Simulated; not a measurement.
# SrBi₃Cl₃O₄ monolayer: projected density of states

SrBi₃Cl₃O₄ monolayer; a = 3.977 Å in the plane. Calculated with the PBEsol functional (a plane-wave cutoff of 420 eV and 10 × 10 × 1 k-points). The curves are smoothed (Gaussian, σ = 0.15 eV). Zero is the top of the valence band. Much of the empty weight without a curve is what the projection leaves unassigned; part of that should be Sr 4d, which it lacks.

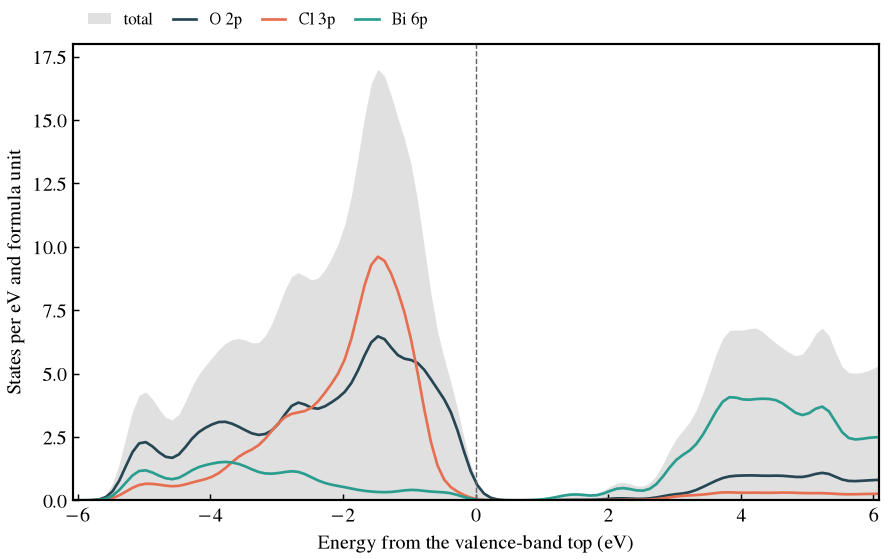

The uppermost 1 eV of the filled states is a mix of O 2p (58 %) and Cl 3p (29 %). A gap of 1.2 eV follows; the lowest empty states (up to 1.5 eV above the edge) are mostly Bi 6p (70 %). The upper valence band spans 5.5 eV and holds 42 electrons per formula unit. The highest peak of filled states in the plot, at about −1.5 eV, is a mix of Cl 3p (57 %) and O 2p (38 %).

PBEsol as a rule gives too small a gap. Spin–orbit coupling is left out. It splits the 6p states of Bi by over 1 eV, which narrows such gaps, often by several tenths of an eV.

The run (SCF, states at listed k-points, fields at the nuclei and DOS, PBEsol, SrBi3Cl3O4, 11 atoms, k-mesh 10×10×1, cutoff 420 eV) took 31 s on 4 threads of Intel Xeon Platinum 8488C (Sapphire Rapids), shared host.
